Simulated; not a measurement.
Input of the run:

```
crystal:
  lattice:
    - [4.4736565683, 0.0, 0.0]
    - [0.0, 4.4736565683, 0.0]
    - [0.0, 0.0, 4.4736565683]
  atoms:
    - { symbol: Zr, position: [0.5, 0.5, 0.5] }
    - { symbol: Cu, position: [0.0, 0.0, 0.0] }
    - { symbol: S, position: [0.5, 0.0, 0.0] }
    - { symbol: S, position: [0.0, 0.0, 0.5] }
    - { symbol: S, position: [0.0, 0.5, 0.0] }
basis:
  ecutwfc: 420
kpoints:
  mp_grid: { grid: [8, 8, 8] }
  band_path:
    path:
      - [[0.0, 0.0, 0.0], [0.0, 0.5, 0.0], [0.5, 0.5, 0.0], [0.0, 0.0, 0.0], [0.5, 0.5, 0.5], [0.0, 0.5, 0.0]]
      - [[0.5, 0.5, 0.5], [0.5, 0.5, 0.0]]
    npoints: 14
hamiltonian:
  xc: pbe
scf:
  occupations: { method: gaussian, width: 0.1 }
  n_extra_bands: 12
output:
  forces: true
  stress: true
  eigenvalues: true
  populations: true
  dos: { projected: true, de: 0.02, nscf_kmesh: { grid: [10, 10, 10] } }
  bader: true
  write_density: true
  write_potential: true
  elf: true
  volumetric_format: npy
```

Launched with:
```bash
dft run input.yaml --threads 1 --pin off --max-ram 2048MiB --backend cpu --events-out ev --progress --plain --runs-dir out
```

What will the band structure and density of states look like? The path is Γ–X–M–Γ–R–X|R–M.

A metal: 8 bands cross the Fermi level along this path. Bands cross the Fermi level on every line of the path. At R the nearest levels lie 0.10 eV below and 0.40 eV above the Fermi level. The density of states at the Fermi level isn't well fixed here: it changes fast, and within 0.3 eV it runs from 1.6 to 6.1 per eV and cell.

The structure is an invented one, so it need not be a known or stable phase.

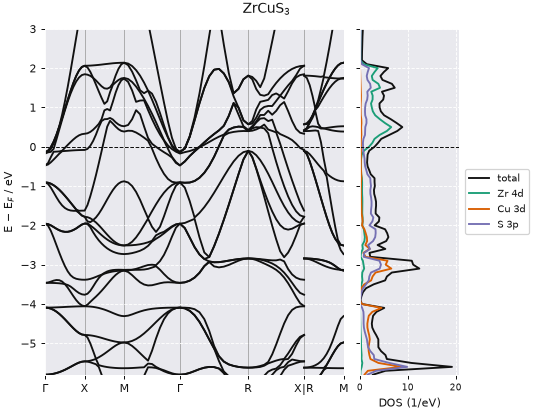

Band structure and density of states. Energies are counted from the Fermi level. The partial curves are projected on Löwdin-orthogonalised atomic shells.

The PBE single point behind this (5 atoms in its input) took 51 s on one thread of Arm Neoverse V1, with a peak memory of 0.44 GiB. The host was shared, and the program was a development build.
